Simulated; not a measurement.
# Hf 5d states at the surface of Hf

A free-standing slab of Hf with (001) faces, 6 atomic layers thick. Computed with PBEsol (a plane-wave cutoff of 420 eV and 12 × 12 × 1 k-points). Curves are smoothed (Gaussian, σ = 0.15 eV).

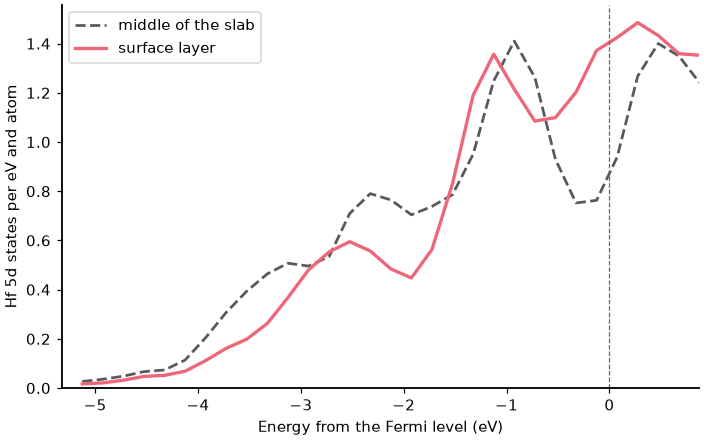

In the range drawn the filled Hf 5d states of a surface atom lie at −1.43 eV on average, those of an atom in the middle of the slab at −1.70 eV. At the Fermi level the surface atom has 1.4 Hf 5d states per eV, the inner one 0.87.

Spin–orbit coupling is left out; with Hf it would split and shift some states. So thin a slab has no true bulk in its middle.

Cost of the run (SCF, states at listed k-points and DOS, PBEsol, Hf, 6 atoms, k-mesh 12×12×1, cutoff 420 eV): 25 s of wall time on 4 threads of Intel Xeon at 2.70GHz, shared host.
